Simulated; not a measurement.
# Atomic motion in the optical modes of LiHF₂

LiHF₂ in the monoclinic space group C2/m. Drawn is one of the zone-centre modes. The arrows give direction and relative size of each atom's displacement. Modes computed with PBEsol by linear response (a plane-wave cutoff of 1143 eV and 8 × 8 × 6 k-points).

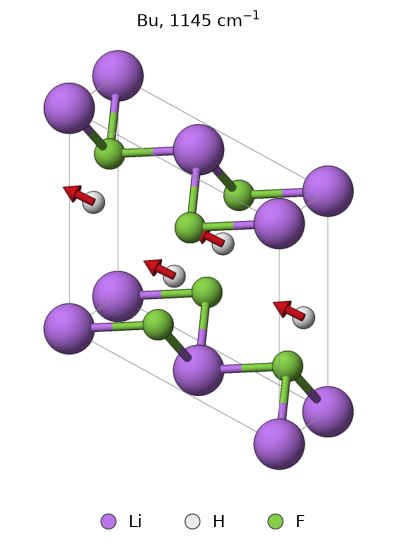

The Bu mode at 1145 cm⁻¹: H has 97 % of the kinetic energy. It absorbs infrared light.

Whether LiHF₂ takes this structure at room conditions isn't tested here.

The run (DFPT phonons, PBEsol, LiHF2, 4 atoms, k-mesh 8×8×6, cutoff 1142.9 eV) took 83 s on 4 threads of Arm Neoverse V2, shared host.
